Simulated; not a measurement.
**H₂: geometry relaxation**

- system: H₂
- method: RKS PBE0-D4/def2-TZVP

Figures and captions count atoms from 1; the log counts them from 0 in places.

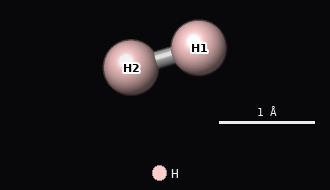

Fig. 1: The structure as given in the input (ball-and-stick view, seen at an oblique angle; atoms are numbered from 1 in the order of the input).

Summary:

- outcome: converged
- total energy: −31.7903 eV
- mean-field energy: −31.7887 eV
- dispersion energy: −0.0016 eV
- SCF solution under orbital rotations: stable
- largest force (length of the vector) at the end: 0.001 eV/Å
- dipole moment: 0.00 D
- hardware: 4 threads of Arm Neoverse V2, 23 GiB of memory available, shared host
- peak memory: 0.53 GiB

Input:
```yaml
crystal:
  periodic: [false, false, false]
  atoms:
    - {symbol: H, position_ang: [0.860703, -1.463763, -2.224463]}
    - {symbol: H, position_ang: [1.071626, -1.713557, -1.552789]}
basis:
  gaussian: {orbitals: def2-TZVP}
hamiltonian: {xc: pbe0, dispersion: d4}
relax: {f_tol: 0.005, max_steps: 200}
```

Command:
```bash
dft run in.yaml --threads 4 --pin off --events-out ev --progress --plain --max-ram 9574MiB
```

The program's output:
```
Functional definition: PBE0
  name "PBE0"
  cite "Adamo & Barone, J. Chem. Phys. 110, 6158 (1999) doi:10.1063/1.478522"
  cite "Perdew, Burke & Ernzerhof, Phys. Rev. Lett. 77, 3865 (1996) doi:10.1103/PhysRevLett.77.3865"
  parent pbe
  parameter a = 0.25
  parameter kappa = 0.804
  parameter beta = 0.06672455060314922
  exchange = (1 - a)*pbe_x(kappa = kappa, mu = beta*pi^2/3) + a*exact_x
  correlation = pbe_c(beta = beta)
88 factors; their error is unknown
mean field evaluation 1: about -31.7045 eV, gradient 5.0e0 eV
mean field evaluation 2: about -31.7888 eV, gradient 7.3e-1 eV
mean field evaluation 4: about -31.7886 eV, gradient 6.0e-2 eV
mean field evaluation 8: about -31.7886 eV, gradient 1.7e-5 eV
mean field -31.78863791 eV, -1.1682108962 hartree, gradient 1.7e-5 eV, S^2 0.000000; 0 other end points of the search recorded, 0 dependent functions left out
the calculation of the forces begins
reference -31.78865378 eV, -1.1682114794 hartree; 1, 1 occupied and 11, 11 virtual orbitals, 88 factors
relax step   1: F+E_penalty+E_count = -31.79024475 eV  Δ(F+E_penalty+E_count) = +0.000e0 eV  max|allowed force component| = 2.909e-2 eV/Å  Δτ_max = 0.0000 Å  (15 SCF iters, accepted)
these checks for a lower state are left out or cut short: starts, cluster_reference, orbital_swaps, neighbouring_geometries, increment
88 factors; their error is unknown
mean field -31.78865274 eV, -1.1682114412 hartree, gradient 6.3e-5 eV, S^2 0.000000; 0 other end points of the search recorded, 0 dependent functions left out
the calculation of the forces begins
reference -31.78866861 eV, -1.1682120241 hartree; 1, 1 occupied and 11, 11 virtual orbitals, 88 factors
relax step   2: F+E_penalty+E_count = -31.79025929 eV  Δ(F+E_penalty+E_count) = -1.453e-5 eV  max|allowed force component| = 7.243e-4 eV/Å  Δτ_max = 0.0004 Å  (12 SCF iters, accepted)
88 factors; their error is unknown
mean field evaluation 16: about -31.7887 eV, gradient 6.3e-5 eV
mean field -31.78865274 eV, -1.1682114412 hartree, gradient 6.3e-5 eV, S^2 0.000000; 1 other end points of the search recorded, 0 dependent functions left out
the calculation of the forces begins
reference -31.78866861 eV, -1.1682120241 hartree; 1, 1 occupied and 11, 11 virtual orbitals, 88 factors
Total energy: -31.79027515 eV, -1.1682710636 hartree
Atom 0 at     0.860827    -1.463909    -2.224069 Å, force     0.000227    -0.000269     0.000724 eV/Å
Atom 1 at     1.071502    -1.713411    -1.553183 Å, force    -0.000227     0.000269    -0.000724 eV/Å
Dipole moment:    -0.000000     0.000000    -0.000000 e Å
```

Trajectory as extended XYZ (Å, eV, eV/Å), 2 frames, from step=1 to step=2:
```
2
Properties=species:S:1:pos:R:3:forces:R:3 step=1 energy=-31.79024
H     0.8607   -1.4638   -2.2245    0.0091  -0.0108   0.0291
H     1.0716   -1.7136   -1.5528   -0.0091   0.0108  -0.0291
2
Properties=species:S:1:pos:R:3:forces:R:3 step=2 energy=-31.79026
H     0.8608   -1.4639   -2.2241    0.0002  -0.0003   0.0007
H     1.0715   -1.7134   -1.5532   -0.0002   0.0003  -0.0007
```
